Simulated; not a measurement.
## C2H6AlFS: molecular dynamics (part 1 of 2)

System: C2H6AlFS, SMILES C[S][Al]([CH3])[F].
Method: RKS r2SCAN-d4/6-31G*.

The geometry comes from this level: PBE0-D4/def2-TZVP. Figures and captions count atoms from 1; the log counts them from 0 in places.

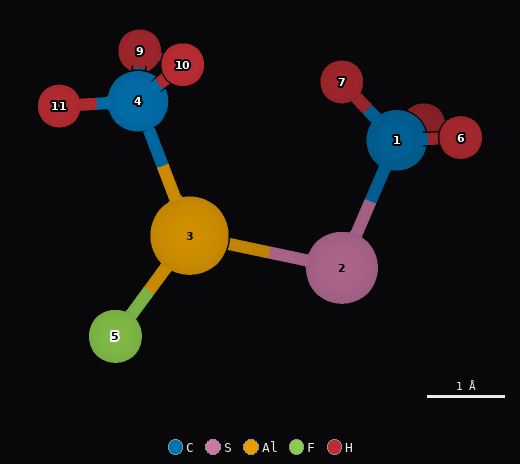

The structure as given in the input (ball-and-stick view, seen at a tilt; atoms are numbered from 1 in the order of the input). Sticks mark near contacts.

Input file:
```yaml
crystal:
  periodic: [false, false, false]
  atoms:
    - {symbol: C, position_ang: [-0.644854, 1.737601, 0.673963]}
    - {symbol: S, position_ang: [0.006237, 1.729212, -1.029756]}
    - {symbol: Al, position_ang: [0.566653, -0.351590, -1.251244]}
    - {symbol: C, position_ang: [0.347656, -1.711654, 0.114084]}
    - {symbol: F, position_ang: [1.220162, -0.745090, -2.715568]}
    - {symbol: H, position_ang: [-0.033643, 2.404031, 1.280824]}
    - {symbol: H, position_ang: [-0.639770, 0.745401, 1.123619]}
    - {symbol: H, position_ang: [-1.668350, 2.109073, 0.652412]}
    - {symbol: H, position_ang: [-0.702614, -1.839719, 0.391393]}
    - {symbol: H, position_ang: [0.894844, -1.460287, 1.027053]}
    - {symbol: H, position_ang: [0.718980, -2.673779, -0.246181]}
basis:
  gaussian: {orbitals: "6-31G*"}
hamiltonian: {xc: {name: r2SCAN}, dispersion: d4}
md: {timestep: 1 fs, n_steps: 20, ensemble: nvt_langevin, temperature: 700, initial_velocities: maxwell_boltzmann, friction: 0.01, seed: 414}
```

Machine: 4 threads of AMD EPYC, 15 GiB of memory available, shared host.

Command:
```bash
dft run in.yaml --threads 4 --pin off --events-out ev --progress --plain --max-ram 10444MiB
```

Log:
```
Functional definition: r2SCAN
  name "r2SCAN"
  cite "Furness, Kaplan, Ning, Perdew & Sun, J. Phys. Chem. Lett. 11, 8208 (2020) doi:10.1021/acs.jpclett.0c02405"
  cite "Furness, Kaplan, Ning, Perdew & Sun, J. Phys. Chem. Lett. 11, 9248 (2020) doi:10.1021/acs.jpclett.0c03077"
  parent r2scan
  parameter k0 = 0.174
  parameter k1 = 0.065
  parameter a1 = 4.9479
  exchange = r2scan_x(k0 = k0, k1 = k1, a1 = a1)
  correlation = r2scan_c
1144 factors; their error is unknown
mean field evaluation 1: about -22310.2703 eV, gradient 6.6e1 eV
mean field evaluation 2: about -22300.1214 eV, gradient 9.4e1 eV
mean field evaluation 4: about -22319.5699 eV, gradient 4.2e0 eV
mean field evaluation 8: about -22319.6124 eV, gradient 1.6e-1 eV
mean field evaluation 16: about -22319.5507 eV, gradient 1.5e-4 eV
mean field -22319.55069372 eV, -820.2283592594 hartree, gradient 7.5e-6 eV, S^2 0.000000; 0 other end points of the search recorded, 0 dependent functions left out
the calculation of the forces begins
reference -22319.55070688 eV, -820.2283597429 hartree; 28, 28 occupied and 67, 67 virtual orbitals, 1144 factors
md step     0: t =     0.00 fs  T =   636.4 K  F+E_penalty+E_count = -22319.60741266 eV  E_kin = 0.904820 eV  (29 SCF iters)
these checks for a lower state are left out or cut short: starts, cluster_reference, orbital_swaps, neighbouring_geometries, increment
1144 factors; their error is unknown
mean field -22319.51316847 eV, -820.2269802318 hartree, gradient 8.7e-6 eV, S^2 0.000000; 0 other end points of the search recorded, 0 dependent functions left out
[... from here on the field's lines of each further geometry are left out, up to the last ...]
md step     1: t =     1.00 fs  T =   684.2 K  F+E_penalty+E_count = -22319.56979788 eV  E_kin = 0.972891 eV  (30 SCF iters, 3 dispersion substeps)
md step     2: t =     2.00 fs  T =   610.5 K  F+E_penalty+E_count = -22319.48622132 eV  E_kin = 0.867987 eV  (30 SCF iters, 3 dispersion substeps)
md step     3: t =     3.00 fs  T =   520.5 K  F+E_penalty+E_count = -22319.40824684 eV  E_kin = 0.740085 eV  (31 SCF iters, 3 dispersion substeps)
md step     4: t =     4.00 fs  T =   504.6 K  F+E_penalty+E_count = -22319.33949040 eV  E_kin = 0.717490 eV  (31 SCF iters, 3 dispersion substeps)
md step     5: t =     5.00 fs  T =   473.0 K  F+E_penalty+E_count = -22319.26778167 eV  E_kin = 0.672504 eV  (30 SCF iters, 3 dispersion substeps)
md step     6: t =     6.00 fs  T =   400.1 K  F+E_penalty+E_count = -22319.19139284 eV  E_kin = 0.568934 eV  (30 SCF iters, 3 dispersion substeps)
md step     7: t =     7.00 fs  T =   361.3 K  F+E_penalty+E_count = -22319.13371598 eV  E_kin = 0.513747 eV  (30 SCF iters, 3 dispersion substeps)
md step     8: t =     8.00 fs  T =   353.5 K  F+E_penalty+E_count = -22319.13366120 eV  E_kin = 0.502648 eV  (30 SCF iters, 3 dispersion substeps)
md step     9: t =     9.00 fs  T =   415.9 K  F+E_penalty+E_count = -22319.18654787 eV  E_kin = 0.591307 eV  (31 SCF iters, 3 dispersion substeps)
md step    10: t =    10.00 fs  T =   463.5 K  F+E_penalty+E_count = -22319.24648297 eV  E_kin = 0.659005 eV  (31 SCF iters, 3 dispersion substeps)
md step    11: t =    11.00 fs  T =   524.0 K  F+E_penalty+E_count = -22319.28471844 eV  E_kin = 0.745113 eV  (31 SCF iters, 3 dispersion substeps)
md step    12: t =    12.00 fs  T =   518.4 K  F+E_penalty+E_count = -22319.29082244 eV  E_kin = 0.737082 eV  (30 SCF iters, 3 dispersion substeps)
md step    13: t =    13.00 fs  T =   559.6 K  F+E_penalty+E_count = -22319.27412686 eV  E_kin = 0.795691 eV  (30 SCF iters, 3 dispersion substeps)
md step    14: t =    14.00 fs  T =   542.7 K  F+E_penalty+E_count = -22319.24669731 eV  E_kin = 0.771709 eV  (31 SCF iters, 3 dispersion substeps)
md step    15: t =    15.00 fs  T =   502.9 K  F+E_penalty+E_count = -22319.21048820 eV  E_kin = 0.715020 eV  (30 SCF iters, 3 dispersion substeps)
md step    16: t =    16.00 fs  T =   474.0 K  F+E_penalty+E_count = -22319.16111382 eV  E_kin = 0.673891 eV  (31 SCF iters, 3 dispersion substeps)
md step    17: t =    17.00 fs  T =   417.5 K  F+E_penalty+E_count = -22319.09468796 eV  E_kin = 0.593576 eV  (31 SCF iters, 3 dispersion substeps)
md step    18: t =    18.00 fs  T =   354.3 K  F+E_penalty+E_count = -22319.02236415 eV  E_kin = 0.503788 eV  (31 SCF iters, 3 dispersion substeps)
md step    19: t =    19.00 fs  T =   336.8 K  F+E_penalty+E_count = -22318.96855516 eV  E_kin = 0.478861 eV  (30 SCF iters, 3 dispersion substeps)
the calculation of the forces begins
reference -22318.89731845 eV, -820.2043481612 hartree; 28, 28 occupied and 67, 67 virtual orbitals, 1144 factors
1144 factors; their error is unknown
mean field evaluation 192: about -22318.9602 eV, gradient 3.5e-2 eV
mean field -22318.89730526 eV, -820.2043476762 hartree, gradient 1.1e-5 eV, S^2 0.000000; 1 other end points of the search recorded, 0 dependent functions left out
the calculation of the forces begins
reference -22318.89731845 eV, -820.2043481612 hartree; 28, 28 occupied and 67, 67 virtual orbitals, 1144 factors
md step    20: t =    20.00 fs  T =   354.3 K  F+E_penalty+E_count = -22318.95402196 eV  E_kin = 0.503799 eV  (30 SCF iters, 3 dispersion substeps)
```

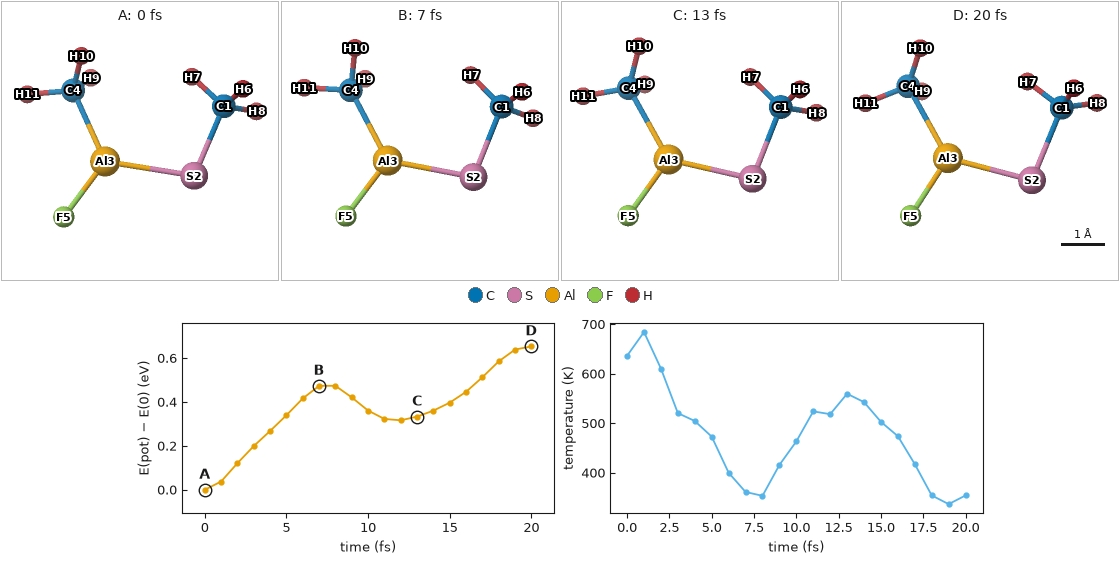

Frames of the molecular dynamics (ball-and-stick, seen at a tilt) above the curves, on which the letters mark them. The trajectory kept here has 21 frames over 20 fs. The temperature starts at 636 K, ranges from 337 to 684 K and averages 459 K over the second half. The potential energy ends 0.653 eV above its first value. After an unweighted best fit of the last frame on the first, the root-mean-square displacement is 0.19 Å.

```
Total energy: -22318.95403516 eV, -820.2064324616 hartree
Atom 0 at    -0.472880     1.747733     0.664514 Å, force     0.843266    -0.937071     0.086308 eV/Å
Atom 1 at     0.019767     1.720469    -1.155129 Å, force    -1.032557     1.486284     1.108751 eV/Å
Atom 2 at     0.496484    -0.319931    -1.185032 Å, force     0.622134    -1.303743     0.557811 eV/Å
Atom 3 at     0.438613    -1.831146     0.183588 Å, force    -1.857131     1.763302    -2.403858 eV/Å
Atom 4 at     1.043699    -0.612693    -2.711213 Å, force     0.176799    -0.530697    -0.456633 eV/Å
Atom 5 at     0.296069     2.278789     1.219553 Å, force     0.206440     0.146263     0.040559 eV/Å
Atom 6 at    -0.480622     0.706684     1.032202 Å, force     0.059533     0.248722     0.054778 eV/Å
Atom 7 at    -1.426798     2.155440     0.960784 Å, force    -0.621996     0.457447    -0.687141 eV/Å
Atom 8 at    -0.697843    -1.975688     0.105405 Å, force     1.408893    -0.253287     0.933599 eV/Å
Atom 9 at     0.873678    -1.581813     1.145345 Å, force    -0.149340    -0.454636     0.186329 eV/Å
Atom 10 at     0.906517    -2.570615    -0.461775 Å, force     0.343958    -0.622586     0.579498 eV/Å
Dipole moment:    -0.168121    -0.187728     0.658685 e Å
```

Trajectory as extended XYZ (Å, eV, eV/Å), 19 of the 21 frames kept, from step=0 to step=20:
```
11
Properties=species:S:1:pos:R:3:forces:R:3 step=0 time_fs=0.0 energy=-22319.60741 temperature=636.4
C    -0.6449    1.7376    0.6740   -0.0598   0.0006   0.1520
S     0.0062    1.7292   -1.0298    0.0975   0.1502  -0.3440
Al    0.5667   -0.3516   -1.2512   -0.0119  -0.0039   0.0344
C     0.3477   -1.7117    0.1141   -0.0165   0.0910  -0.0143
F     1.2202   -0.7451   -2.7156    0.1010  -0.0574  -0.2282
H    -0.0336    2.4040    1.2808    0.0629   0.0842   0.1032
H    -0.6398    0.7454    1.1236   -0.0193  -0.1301   0.1121
H    -1.6683    2.1091    0.6524   -0.1353   0.0478   0.0266
H    -0.7026   -1.8397    0.3914   -0.1240  -0.0488   0.0541
H     0.8948   -1.4603    1.0271    0.0643  -0.0038   0.1295
H     0.7190   -2.6738   -0.2462    0.0410  -0.1299  -0.0254
11
Properties=species:S:1:pos:R:3:forces:R:3 step=1 time_fs=1.0 energy=-22319.56980 temperature=684.2
C    -0.6283    1.7307    0.6734   -0.7345   1.1439   0.0165
S     0.0057    1.7280   -1.0348    0.1570   0.1593  -0.3490
Al    0.5625   -0.3449   -1.2465    0.1289  -0.2218  -0.0079
C     0.3547   -1.7155    0.1112    0.4367  -0.1556   0.3189
F     1.2118   -0.7410   -2.7135    0.0753  -0.0497  -0.2014
H    -0.0180    2.4219    1.2743   -0.1570  -0.1816  -0.0794
H    -0.6227    0.7558    1.1295   -0.0485  -0.5311   0.2815
H    -1.6731    2.1229    0.6228    0.6702  -0.3313   0.2420
H    -0.6800   -1.8674    0.3875   -0.6260  -0.0118   0.0982
H     0.8797   -1.5082    1.0549    0.0301   0.1870  -0.0719
H     0.7241   -2.6952   -0.2087    0.0678  -0.0073  -0.2474
11
Properties=species:S:1:pos:R:3:forces:R:3 step=2 time_fs=2.0 energy=-22319.48622 temperature=610.5
C    -0.6112    1.7255    0.6728   -1.0639   1.6964   0.0011
S     0.0060    1.7272   -1.0399    0.2135   0.1920  -0.3550
Al    0.5575   -0.3370   -1.2417    0.2817  -0.4757  -0.0647
C     0.3624   -1.7199    0.1085    0.8169  -0.4154   0.6467
F     1.2037   -0.7366   -2.7116    0.0405  -0.0361  -0.1559
H    -0.0010    2.4376    1.2675   -0.3300  -0.4151  -0.2116
H    -0.6084    0.7563    1.1396   -0.0634  -0.5302   0.2730
H    -1.6665    2.1327    0.5925    1.0662  -0.5531   0.4670
H    -0.6598   -1.8915    0.3846   -1.0396   0.0049   0.1160
H     0.8658   -1.5535    1.0795    0.0067   0.3826  -0.2670
H     0.7312   -2.7156   -0.1749    0.0714   0.1495  -0.4495
11
Properties=species:S:1:pos:R:3:forces:R:3 step=3 time_fs=3.0 energy=-22319.40825 temperature=520.5
C    -0.5959    1.7225    0.6721   -1.0347   1.5745   0.0673
S     0.0058    1.7261   -1.0445    0.2772   0.2432  -0.3908
Al    0.5528   -0.3292   -1.2375    0.4248  -0.7434  -0.1043
C     0.3711   -1.7252    0.1078    0.9243  -0.6381   0.9093
F     1.1965   -0.7314   -2.7102    0.0056  -0.0247  -0.1085
H     0.0139    2.4478    1.2577   -0.3842  -0.5296  -0.2235
H    -0.5966    0.7469    1.1491   -0.0739  -0.1720   0.1142
H    -1.6436    2.1373    0.5626    0.9735  -0.5888   0.6670
H    -0.6463   -1.9141    0.3804   -1.2177   0.0523   0.0952
H     0.8543   -1.5944    1.0998    0.0022   0.5597  -0.3942
H     0.7350   -2.7341   -0.1467    0.1027   0.2668  -0.6317
11
Properties=species:S:1:pos:R:3:forces:R:3 step=4 time_fs=4.0 energy=-22319.33949 temperature=504.6
C    -0.5823    1.7208    0.6720   -0.8671   1.0253   0.0346
S     0.0052    1.7243   -1.0495    0.3249   0.3077  -0.4221
Al    0.5487   -0.3222   -1.2336    0.5481  -0.9986  -0.1135
C     0.3802   -1.7308    0.1081    0.7075  -0.8921   1.1815
F     1.1896   -0.7258   -2.7088   -0.0196  -0.0229  -0.0783
H     0.0253    2.4482    1.2421   -0.2504  -0.4177  -0.0545
H    -0.5873    0.7348    1.1574   -0.0755   0.2411  -0.0729
H    -1.6110    2.1377    0.5383    0.5642  -0.4890   0.8045
H    -0.6420   -1.9359    0.3763   -1.0594   0.1470  -0.0013
H     0.8438   -1.6359    1.1180    0.0013   0.7336  -0.4849
H     0.7389   -2.7504   -0.1243    0.1262   0.3655  -0.7932
11
Properties=species:S:1:pos:R:3:forces:R:3 step=6 time_fs=6.0 energy=-22319.19139 temperature=400.1
C    -0.5574    1.7179    0.6729   -0.2081  -0.3378  -0.1751
S     0.0057    1.7207   -1.0605    0.3169   0.4715  -0.3863
Al    0.5400   -0.3108   -1.2254    0.7504  -1.4628  -0.0975
C     0.4003   -1.7440    0.1113   -0.6195  -1.3210   1.4326
F     1.1749   -0.7143   -2.7057   -0.0576  -0.0348  -0.0346
H     0.0440    2.4306    1.2123    0.3240   0.1757   0.4738
H    -0.5699    0.7226    1.1743   -0.0623   0.6667  -0.3297
H    -1.5380    2.1332    0.5225   -0.7874  -0.0275   0.8032
H    -0.6610   -1.9688    0.3731    0.0757   0.4016  -0.3751
H     0.8195   -1.7117    1.1387    0.1534   1.0343  -0.2973
H     0.7522   -2.7728   -0.1027    0.1145   0.4340  -1.0140
```

Timing: the run behind this (11 atoms in its input) needed 20 s (wall time) on 4 threads of AMD EPYC 9R45. The machine was shared with other jobs. The program was a development build.
